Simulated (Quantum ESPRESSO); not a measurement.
# Collinear magnetic orders of VBr3 with Quantum ESPRESSO

Wanted: the moments of VBr3 and the energy of each order that was tried.

Method: PBE with U = 3.2 eV on V d (ortho-atomic projectors); plane waves with GBRV 1.5 PBE potentials, no spin-orbit coupling, in Quantum ESPRESSO 7.5.

### Step 1. The starting structure

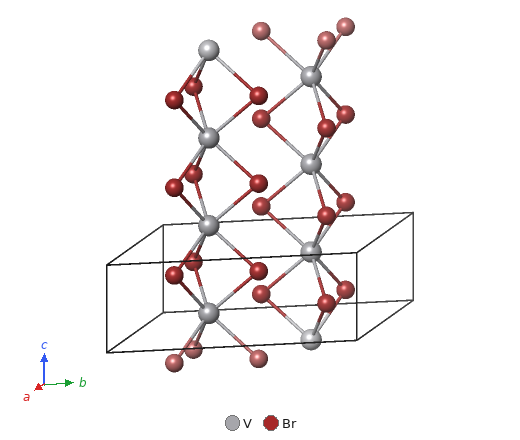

Start, viewed slightly off an axis; vanadium grey, bromine red. 1×1×3 cells are drawn. Some periodic images of atoms are drawn too.

The cell comes from Materials Project 2023-11-01, a database of computed structures, and need not be the stable phase.

### Step 2. Run 1, typed as ferro ++

The signs are those of the starting moments on the seeded atoms, the atoms that are given a moment.

Input file pw.in:

```
&CONTROL
  calculation = 'scf'
  prefix = 'pwscf'
  outdir = './tmp'
  pseudo_dir = './pseudo'
  disk_io = 'nowf'
/
&SYSTEM
  ibrav = 0
  celldm(1) = 8
  nat = 8
  ntyp = 2
  ecutwfc = 40
  ecutrho = 280
  nbnd = 48
  occupations = 'smearing'
  smearing = 'fd'
  degauss = 0.00367493
  nspin = 2
  starting_magnetization(1) = 0.1538
  starting_magnetization(2) = 0
/
&ELECTRONS
  conv_thr = 1.6d-08
  electron_maxstep = 150
  mixing_beta = 0.3
/
ATOMIC_SPECIES
V      50.9415 v_pbe_v1.4.uspp.F.UPF
Br     79.9040 br_pbe_v1.4.uspp.F.UPF
CELL_PARAMETERS alat
   2.3486186182634    0.0000000000000    0.0000000000000
  -1.1743093091435    2.0339633872145    0.0000000000000
   0.0000000000000    0.0000000000000    0.7945105464435
ATOMIC_POSITIONS crystal
V       0.6666666700    0.3333333300    0.2500000000
V       0.3333333300    0.6666666700    0.7500000000
Br      0.4419500000    0.2209750000    0.7500000000
Br      0.7790250000    0.2209750000    0.7500000000
Br      0.7790250000    0.5580500000    0.7500000000
Br      0.5580500000    0.7790250000    0.2500000000
Br      0.2209750000    0.7790250000    0.2500000000
Br      0.2209750000    0.4419500000    0.2500000000
K_POINTS automatic
4 4 8 0 0 0
HUBBARD {ortho-atomic}
U V-3d 3.2000
```

Started as:

```sh
> OMP_NUM_THREADS=1 mpirun -n 4 pw.x -nk 4 -in pw.in > pw.out
```

What it wrote:

```text
Program PWSCF v.7.5 starts

     Message from routine setup:
     using ibrav=0 with symmetry is DISCOURAGED, use correct ibrav instead

     K-points division:     npool     =       4
     Subspace diagonalization in iterative solution of the eigenvalue problem:

     G-vector sticks info
     --------------------
     sticks:   dense  smooth     PW     G-vecs:    dense   smooth      PW
     Sum        6817    3889   1147               153717    66433   10555

     Using Slab Decomposition

     bravais-lattice index     =            0
     lattice parameter (alat)  =       8.0000  a.u.
     unit-cell volume          =    1943.2347 (a.u.)^3
     number of atoms/cell      =            8
     number of atomic types    =            2
     number of electrons       =        68.00
     number of Kohn-Sham states=           48
     kinetic-energy cutoff     =      40.0000  Ry
     charge density cutoff     =     280.0000  Ry
     scf convergence threshold =      1.6E-08
     mixing beta               =       0.3000
     number of iterations used =            8  plain     mixing
     Exchange-correlation=  SLA  PW   PBX  PBC
                           (   1   4   3   4   0   0   0)
     Hubbard projectors: ortho-atomic
     Hubbard parameters of DFT+U (Dudarev formulation) in eV:
     U(V-3d) =  3.2000

     Internal variables: lda_plus_u =T, lda_plus_u_kind = 0

     Internal variables: orbital_resolved =F, hub_pot_fix =F, apply_U = F

     celldm(1)=   8.000000  celldm(2)=   0.000000  celldm(3)=   0.000000
     celldm(4)=   0.000000  celldm(5)=   0.000000  celldm(6)=   0.000000

     crystal axes: (cart. coord. in units of alat)
               a(1) = (   2.348619   0.000000   0.000000 )
               a(2) = (  -1.174309   2.033963   0.000000 )
               a(3) = (   0.000000   0.000000   0.794511 )

     reciprocal axes: (cart. coord. in units 2 pi/alat)
               b(1) = (  0.425782  0.245825 -0.000000 )
               b(2) = (  0.000000  0.491651  0.000000 )
               b(3) = (  0.000000 -0.000000  1.258637 )

     PseudoPot. # 1 for V  read from file:
     v_pbe_v1.4.uspp.F.UPF
     Pseudo is Ultrasoft + core correction, Zval = 13.0
     Generated by new atomic code, or converted to UPF format
     Using radial grid of  853 points,  6 beta functions with:
                l(1) =   0
                l(2) =   0
                l(3) =   1
                l(4) =   1
                l(5) =   2
                l(6) =   2
     Q(r) pseudized with  8 coefficients,  rinner =    1.100   1.100   1.100
                                                       1.100   1.100

     PseudoPot. # 2 for Br read from file:
     br_pbe_v1.4.uspp.F.UPF
     Pseudo is Ultrasoft + core correction, Zval =  7.0
     Generated by new atomic code, or converted to UPF format
     Using radial grid of  879 points,  6 beta functions with:
                l(1) =   0
                l(2) =   0
                l(3) =   1
                l(4) =   1
                l(5) =   2
                l(6) =   2
     Q(r) pseudized with  8 coefficients,  rinner =    1.100   1.100   1.100
                                                       1.100   1.100

     atomic species   valence    mass     pseudopotential
     V                13.00    50.94150     V ( 1.00)
     Br                7.00    79.90400     Br( 1.00)

     Starting magnetic structure
     atomic species   magnetization
     V               0.154
     Br              0.000

     24 Sym. Ops., with inversion, found (12 have fractional translation)

   Cartesian axes

     site n.     atom                  positions (alat units)
         1        V      tau(   1) = (   1.1743093   0.6779878   0.1986276  )
         2        V      tau(   2) = (  -0.0000000   1.3559756   0.5958829  )
         3        Br     tau(   3) = (   0.7784790   0.4494551   0.5958829  )
         4        Br     tau(   4) = (   1.5701396   0.4494551   0.5958829  )
         5        Br     tau(   5) = (   1.1743093   1.1350533   0.5958829  )
         6        Br     tau(   6) = (   0.3958303   1.5845083   0.1986276  )
         7        Br     tau(   7) = (  -0.3958303   1.5845083   0.1986276  )
         8        Br     tau(   8) = (  -0.0000000   0.8989101   0.1986276  )

     number of k points=    20  Fermi-Dirac smearing, width (Ry)=  0.0037
                       cart. coord. in units 2pi/alat
        k(    1) = (   0.0000000   0.0000000   0.0000000), wk =   0.0078125
        k(    2) = (   0.0000000   0.0000000   0.1573296), wk =   0.0156250
        k(    3) = (   0.0000000   0.0000000   0.3146591), wk =   0.0156250
        k(    4) = (   0.0000000   0.0000000   0.4719887), wk =   0.0156250
        k(    5) = (   0.0000000   0.0000000  -0.6293183), wk =   0.0078125
        [... 15 further k-points ...]

     Dense  grid:   153717 G-vectors     FFT dimensions: ( 108, 108,  36)

     Smooth grid:    66433 G-vectors     FFT dimensions: (  75,  75,  30)

     Generating pointlists ...
     new r_m :   0.2498 (alat units)  1.9984 (a.u.) for type    1
     new r_m :   0.2498 (alat units)  1.9984 (a.u.) for type    2

     Initial potential from superposition of free atoms

     starting charge      67.9974, renormalised to      68.0000

     negative rho (up, down):  1.188E-03 8.690E-04

     STARTING HUBBARD OCCUPATIONS:

     =================== HUBBARD OCCUPATIONS ===================
     ------------------------ ATOM    1 ------------------------
     Tr[ns(  1)] (up, down, total) =   3.00000  0.00000  3.00000
     Atomic magnetic moment for atom   1 =   3.00000
     [... lines left out ...]
     ------------------------ ATOM    2 ------------------------
     Tr[ns(  2)] (up, down, total) =   3.00000  0.00000  3.00000
     Atomic magnetic moment for atom   2 =   3.00000
     [... lines left out ...]
     Number of occupied Hubbard levels =    6.0000

     Atomic wfc used for Hubbard projectors are orthogonalized

     Starting wfcs are   44 randomized atomic wfcs +    4 random wfcs

     Self-consistent Calculation

     iteration #  1     ecut=    40.00 Ry     beta= 0.30
     Davidson diagonalization with overlap
     ethr =  1.00E-02,  avg # of iterations =  6.0

     =================== HUBBARD OCCUPATIONS ===================
     ------------------------ ATOM    1 ------------------------
     Tr[ns(  1)] (up, down, total) =   3.03015  0.51302  3.54317
     Atomic magnetic moment for atom   1 =   2.51714
     [... lines left out ...]
     ------------------------ ATOM    2 ------------------------
     Tr[ns(  2)] (up, down, total) =   3.03015  0.51302  3.54317
     Atomic magnetic moment for atom   2 =   2.51714
     [... lines left out ...]
     Number of occupied Hubbard levels =    7.0863

     Threshold (ethr) on eigenvalues was too large:
     Diagonalizing with lowered threshold

     Davidson diagonalization with overlap
     ethr =  1.66E-04,  avg # of iterations =  5.0

     negative rho (up, down):  8.063E-04 1.288E-03

     total energy              =    -571.30130577 Ry
     estimated scf accuracy    <       0.11936100 Ry

     total magnetization       =     4.00 Bohr mag/cell
     absolute magnetization    =     5.95 Bohr mag/cell

     iteration #  2     ecut=    40.00 Ry     beta= 0.30
     Davidson diagonalization with overlap
     ethr =  1.76E-04,  avg # of iterations =  2.8

     negative rho (up, down):  3.922E-04 1.739E-03

     total energy              =    -571.33368671 Ry
     estimated scf accuracy    <       0.04367641 Ry

     total magnetization       =     4.00 Bohr mag/cell
     absolute magnetization    =     5.61 Bohr mag/cell

     iteration #  3     ecut=    40.00 Ry     beta= 0.30
     Davidson diagonalization with overlap
     ethr =  6.42E-05,  avg # of iterations =  2.1

     negative rho (up, down):  2.458E-04 1.869E-03

     total energy              =    -571.34088441 Ry
     estimated scf accuracy    <       0.02158743 Ry

     total magnetization       =     4.00 Bohr mag/cell
     absolute magnetization    =     5.91 Bohr mag/cell

     [... further iterations left out ...]

     iteration #  9     ecut=    40.00 Ry     beta= 0.30
     Davidson diagonalization with overlap
     ethr =  1.71E-08,  avg # of iterations =  2.0

     negative rho (up, down):  0.000E+00 4.243E-03

     total energy              =    -571.35136018 Ry
     estimated scf accuracy    <       0.00000109 Ry

     total magnetization       =     4.00 Bohr mag/cell
     absolute magnetization    =     5.93 Bohr mag/cell

     iteration # 10     ecut=    40.00 Ry     beta= 0.30
     Davidson diagonalization with overlap
     ethr =  1.60E-09,  avg # of iterations =  2.0

     negative rho (up, down):  0.000E+00 4.242E-03

     total energy              =    -571.35136059 Ry
     estimated scf accuracy    <       0.00000048 Ry

     total magnetization       =     4.00 Bohr mag/cell
     absolute magnetization    =     5.93 Bohr mag/cell

     iteration # 11     ecut=    40.00 Ry     beta= 0.30
     Davidson diagonalization with overlap
     ethr =  7.06E-10,  avg # of iterations =  2.0

     negative rho (up, down):  0.000E+00 4.242E-03

     total energy              =    -571.35136088 Ry
     estimated scf accuracy    <       0.00000007 Ry

     total magnetization       =     4.00 Bohr mag/cell
     absolute magnetization    =     5.93 Bohr mag/cell

     iteration # 12     ecut=    40.00 Ry     beta= 0.30
     Davidson diagonalization with overlap
     ethr =  1.05E-10,  avg # of iterations =  2.0

     negative rho (up, down):  0.000E+00 4.241E-03

     Magnetic moment per site  (integrated on atomic sphere of radius R)
     atom   1 (R=0.250)  charge= 10.9613  magn=  2.1202
     atom   2 (R=0.250)  charge= 10.9613  magn=  2.1202
     atom   3 (R=0.250)  charge=  4.8987  magn= -0.1238
     atom   4 (R=0.250)  charge=  4.8987  magn= -0.1238
     atom   5 (R=0.250)  charge=  4.8987  magn= -0.1238
     atom   6 (R=0.250)  charge=  4.8987  magn= -0.1238
     atom   7 (R=0.250)  charge=  4.8987  magn= -0.1238
     atom   8 (R=0.250)  charge=  4.8987  magn= -0.1238

     End of self-consistent calculation

     =================== HUBBARD OCCUPATIONS ===================
     ------------------------ ATOM    1 ------------------------
     Tr[ns(  1)] (up, down, total) =   3.01126  0.55282  3.56407
     Atomic magnetic moment for atom   1 =   2.45844
     [... lines left out ...]
     ------------------------ ATOM    2 ------------------------
     Tr[ns(  2)] (up, down, total) =   3.01126  0.55282  3.56407
     Atomic magnetic moment for atom   2 =   2.45844
     [... lines left out ...]
     Number of occupied Hubbard levels =    7.1281

     [... lines left out ...]
     the Fermi energy is     2.0484 ev

!    total energy              =    -571.35136094 Ry
     estimated scf accuracy    <          8.1E-09 Ry
     smearing contrib. (-TS)   =      -0.00337673 Ry
     internal energy E=F+TS    =    -571.34798421 Ry

     The total energy is F=E-TS. E is the sum of the following terms:
     one-electron contribution =    -436.42409731 Ry
     hartree contribution      =     233.29444681 Ry
     xc contribution           =    -196.16731079 Ry
     ewald contribution        =    -172.35967052 Ry
     Hubbard energy            =       0.30864760 Ry

     total magnetization       =     4.00 Bohr mag/cell
     absolute magnetization    =     5.93 Bohr mag/cell

     convergence has been achieved in  12 iterations

=------------------------------------------------------------------------------=
   JOB DONE.
=------------------------------------------------------------------------------=
```

It took 1.8 min on 4 MPI ranks of Arm Neoverse V2, shared host; peak memory 1.2 GiB; 7.4 min of CPU time.

Spin moment in the atom's sphere by atom:

```csv
atom,spin moment in the atom's sphere (μB)
V1,2.12
V2,2.12
Br3,-0.12
Br4,-0.12
Br5,-0.12
Br6,-0.12
Br7,-0.12
Br8,-0.12
```

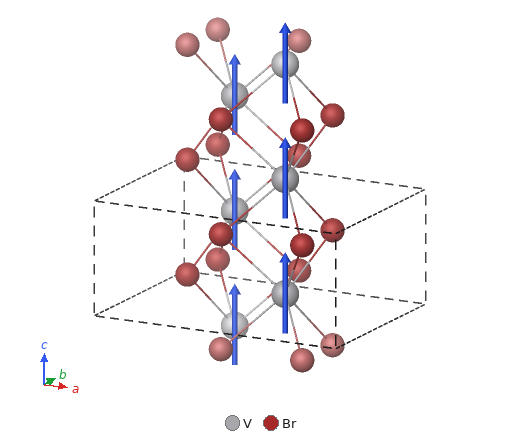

Spin moment in the atom's sphere as arrows, the longest 2.12 μB. Up and down stand for the sign. Arrows give size and sign along the axis of quantisation, drawn up and down the page. 1×1×2 cells are drawn. Some periodic images of atoms are drawn too.

Read from the output:

```
smearing term TS       : 0.04594 eV
magnetization          : 4 μB
absolute magnetization : 5.934 μB
final state            : ferromagnetic
```

[end of part 1 of 2]

[Logs and program files are shortened in this print: banners, set-up blocks, solver, clock and traceback lines can be left out without a mark of their own.]

[Logs are printed without paths, hosts, clocks, repeated set-up lines and the standing remarks that a program may print on its own settings, such as how far it seeks lower states.]

[Hosts, paths, dates, database ids (printed as entryN), source tags and the programs' standing remarks are cut or masked in the printed files.]

[Where a cell is said to come from a database of computed structures, the database is the Materials Project.]
